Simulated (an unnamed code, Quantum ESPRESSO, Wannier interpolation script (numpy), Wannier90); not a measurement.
# NbIr in the unnamed code and in Quantum ESPRESSO with Wannier90, part 2 of 2

The same cell of NbIr goes through two programs. Which numbers are robust?

unnamed code, and Quantum ESPRESSO with Wannier90; PBE, plane waves, spinors with spin–orbit coupling; Wannier interpolation.

So far. Step 4 (Interpolation on dense meshes): On the meshes from coarse to fine the spin Hall component z:xy at 300 K reads 198, 244 and 192 (hbar/e) S/cm. The last step changes it by about 27 %, so the sum is not converged. Step 5 (The state with spin–orbit coupling, Quantum ESPRESSO): The run, held to time reversal, converged; its Fermi energy lies at 22.03 eV on this program's zero.

## Step 9: Interpolation on dense meshes

Level of this step: Wannier interpolation of PBE plane-wave DFT on spinors with spin-orbit coupling, PseudoDojo norm-conserving fully relativistic potentials; rigid bands, intrinsic parts (Wannier interpolation script (numpy)).

The same sums are made on Wannier90's model.

A script takes Wannier90's subspace and gauge as they are, with no iterations of its own, and reads the exact spin matrices. Pairs of states closer than 0.02 eV are damped in the spin and orbital sums (the key broadening serves the optics alone). Meshes are rounded to multiples of the Wannier mesh, and the results are averaged over the point group, which imposes its zeros and equalities. The key l_leaves_out drops the listed p shells from the orbital operator. 

Input file berry.in:

```
seed = w
model = wannier90
reduce_mesh = true
fermi_energy = 22.03203
temperature = 300
threads = 2
electrons = 14
meshes = 20 20 16  40 40 32  60 60 48
outer_window = 13.32 63.33
frozen_window = 13.32 25.03
l_leaves_out = 2 5  # p shells of the metals
broadening = 0.05
```

Run with:

```bash
$ python berry.py berry.in
```

The log of the run:

```text
Wannier interpolation of Berry-phase quantities

 bands 74, functions 36, k-points 100 (5 5 4), neighbours 6
 states in the outer window: 66 to 72; frozen: 14 to 22
 subspace: Omega_I = 33.2467 A^2 [...]; least singular value of the projections 5.02e-02; [...]; share on the trial orbitals 0.9789
 total spread 56.5391 A^2
   n      centre (A)                     spread (A^2)
   1    1.4252    1.4252    1.9305     2.4658
   2    1.4252    1.4252    1.9305     2.4658
   3    1.4252    1.4252    1.9305     2.6588
   4    1.4252    1.4252    1.9305     2.6588
   5    1.4252    1.4252    1.9305     2.6303
   6    1.4252    1.4252    1.9305     2.6303
[...]
sums are averaged over 32 operations of the point group (16 with time reversal)
 Fermi level of the model for 14 electrons at 300 K: 22.0262 eV (-6 meV from the typed one)
 model ready after 7 s

 anomalous Hall conductivity at the Fermi level (S/cm)
   mesh            T = 0: yz          zx          xy    |  T: yz          zx          xy       seconds   points summed
   20   20   16          0.0         0.0         0.0  |         0.0         0.0         0.0       8.0      6400
   40   40   32          0.0         0.0         0.0  |         0.0         0.0         0.0       9.4      7500
   60   60   48          0.0         0.0         0.0  |         0.0         0.0         0.0      23.6     19600
 mesh 20 20 16: spin Hall z:xy x:yz y:zx     198.2     167.1     121.5; orbital    4279.0    3460.8    2556.4; Nernst   0.000   0.000   0.000
 mesh 40 40 32: spin Hall z:xy x:yz y:zx     222.1     151.3     104.0; orbital    4388.5    3451.1    2427.2; Nernst   0.000   0.000   0.000
 mesh 60 60 48: spin Hall z:xy x:yz y:zx     214.5     149.6      96.7; orbital    4298.3    3494.9    2516.1; Nernst   0.000   0.000   0.000
 largest part removed by the averaging on the shifted mesh 20 20 16 (noise of model and mesh): ahc 0, shc 40, ohc 136

 at the Fermi level, T = 300 K: states below 13.999, density of states 1.654 /eV a cell
[...]
plasma energies xx yy zz (eV):    7.718    7.718    7.453
[...]
spin Hall conductivity ((hbar/e) S/cm); rows current, columns field
   x         0.0        0.0        0.0
             0.0        0.0      149.6
             0.0      -96.7        0.0
   y         0.0        0.0     -149.6
             0.0        0.0        0.0
            96.7        0.0        0.0
   z         0.0      214.5        0.0
          -214.5        0.0        0.0
             0.0        0.0        0.0
 orbital (atom-centred) Hall conductivity ((hbar/e) S/cm); rows current, columns field
   x         0.0        0.0        0.0
             0.0        0.0     3494.9
             0.0    -2516.1        0.0
   y         0.0        0.0    -3494.9
             0.0        0.0        0.0
          2516.1        0.0        0.0
   z         0.0     4298.3        0.0
         -4298.3        0.0        0.0
             0.0        0.0        0.0
[...]
done after 48 s
```

The job ended after 48 s (2 threads of Arm Neoverse V2, shared host; peak memory 0.45 GiB).

The model follows the run's bands within 1.5 eV of the Fermi energy to 28 meV r.m.s. and 176 meV at worst, inside the 50 and 400 meV that were set as limits.

On the meshes from coarse to fine the spin Hall component z:xy at 300 K reads 198, 222 and 214 (hbar/e) S/cm. The last step changes it by about 4 %.

## Step 10: Side by side

Potentials: norm-conserving in the unnamed code, norm-conserving in Quantum ESPRESSO (the same PseudoDojo files). Cutoffs 890 and 952.4 eV, self-consistent meshes 7×7×6 and 7×7×6, smearing 0.05 and 0.05 eV.

```
                                              quantity  unnamed  Quantum ESPRESSO
                spin Hall conductivity ((hbar/e) S/cm)      192               214
miss along the path near the Fermi energy, r.m.s. (eV)  0.03308            0.0281
```

The runs together, line y:zx. Spin Hall conductivity, y:zx against shift of the Fermi energy, zero at the neutral filling; values in (hbar/e) S/cm:

```
shift of the Fermi energy (eV)  unnamed  Quantum ESPRESSO
                         -1.50     610               606
                         -1.25     514               576
                         -1.00     623               654
                         -0.75     589               623
                         -0.50     306               262
                         -0.25     315               261
                          0.00     115              96.7
                          0.25   -17.4              -5.2
                          0.50   -45.9             -13.6
                          0.75   -25.8              -2.9
                          1.00    71.4               109
                          1.25     224               276
                          1.50     249               349
```

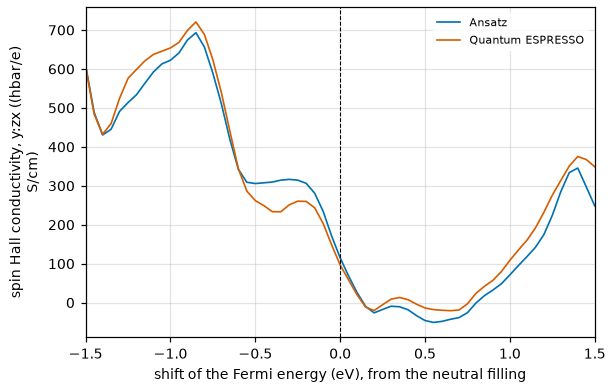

Spin Hall conductivity, y:zx, plotted against shift of the Fermi energy.

## Step 11: By hand

The volume an atom is 15.68 Å³, and its cube root, d = 2.50 Å, serves as a length scale. One conductance quantum over that length gives (e²/h)/d = 3.874×10⁻⁵ S / 2.50×10⁻⁸ cm = 1550 S/cm. The computed 214 (ħ/e) × S/cm is 0.14 of that. For a sample with a resistivity of 50 μΩ cm (σ = 2×10⁴ S/cm, a value assumed for the example) the spin Hall angle, θ = (2e/ħ) σ_s/σ, would be 2 × 214/20000 = 2.1 %; authors who leave out the factor 2 quote half of that.

## Step 12: What came out

```json
{
 "spin Hall conductivity, the unnamed code": "192 (hbar/e) S/cm",
 "spin Hall conductivity, Quantum ESPRESSO": "214 (hbar/e) S/cm"
}
```

**Reading.** The spin Hall conductivities, 192 and 214, differ by 10 % of the larger, which lies inside the last mesh step of the sums (52), so no difference between the programs is shown. In doubt for the unnamed code: the spin Hall value (not converged in the mesh). Over the scan the two curves (y:zx) lie furthest apart at a shift of 1.50 eV (249 against 349), which is 14 % of the larger curve's peak. Both models are summed by one script on like meshes, so this tests the states and the Wannier functions, not the sum. The spin operators differ too: projected for the unnamed code, exact for Quantum ESPRESSO. postw90, at 0 K, on coarse meshes and at the typed Fermi energy, gives a spin Hall component z:xy of 308 on 15×15×12; sums at 0 K on such meshes scatter, so these are rough checks. The orbital Hall values in the logs, 4200 and 4298, use the same shells but different trial orbitals. Only the intrinsic part is computed; wherever there are carriers, scattering adds side-jump and skew parts of either sign.

[Logs and program files are shortened in this print: banners, set-up blocks, solver, clock and traceback lines can be left out without a mark of their own.]

[Logs are printed without paths, hosts, clocks, repeated set-up lines and the standing remarks that a program may print on its own settings, such as how far it seeks lower states.]

[Hosts, paths, dates, database ids (printed as entryN), source tags and the programs' standing remarks are cut or masked in the printed files.]

[Where a cell is said to come from a database of computed structures, the database is the Materials Project.]

[Lattice constants of own cells that a recipe calls measured were typed without a cited source.]

[This study's Quantum ESPRESSO runs used version 7.5.]
